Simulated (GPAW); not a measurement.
# Which band structure is which?

MgS and CaS in one structure type (Fm3̄m), both from an LDA calculation by GPAW. They differ in one element alone, Mg and Ca, which stand in one column of the periodic table. Each panel has its zero at its own valence-band top.

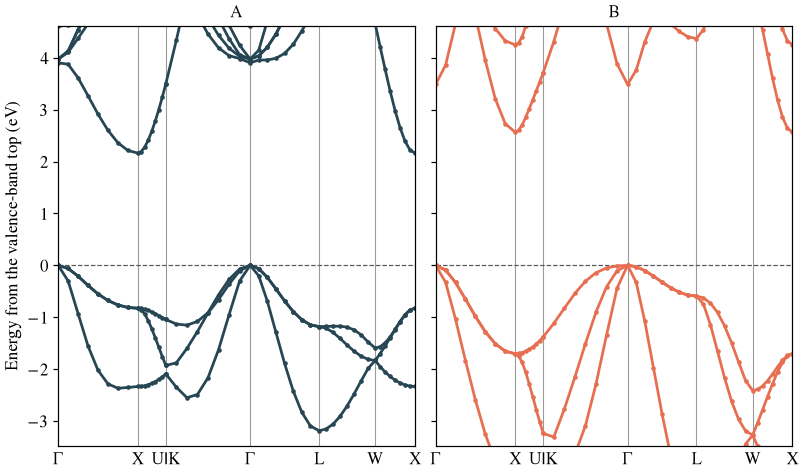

**Which panel shows which compound? The gap falls down the column in these runs.**

A is CaS and B is MgS.

| compound | a (Å) | gap on the path (eV) | kind | valence top | conduction bottom |
| --- | --- | --- | --- | --- | --- |
| MgS | 5.20 | 2.57 | indirect | Γ | X |
| CaS | 5.69 | 2.16 | indirect | Γ | X |

Both gaps are indirect on this path.

Wall times in the study that this comes from, which may hold more runs than are used here (GPAW, LDA, 2 atoms, cutoff 450 eV), on shared hosts:

| run | formula | k-mesh | hardware | wall time |
| --- | --- | --- | --- | --- |
| SCF | MgS | 8×8×8 | 4 MPI ranks of Arm Neoverse V2 | 3.5 s |
| bands | MgS | – | 4 MPI ranks of Arm Neoverse V2 | 4 s |
| SCF | CaS | 8×8×8 | 4 MPI ranks of Arm Neoverse V1 | 4.6 s |
| bands | CaS | – | 4 MPI ranks of Arm Neoverse V1 | 5.1 s |

Each time is that of one step. Some steps read the files of earlier runs, which need not all be listed here.
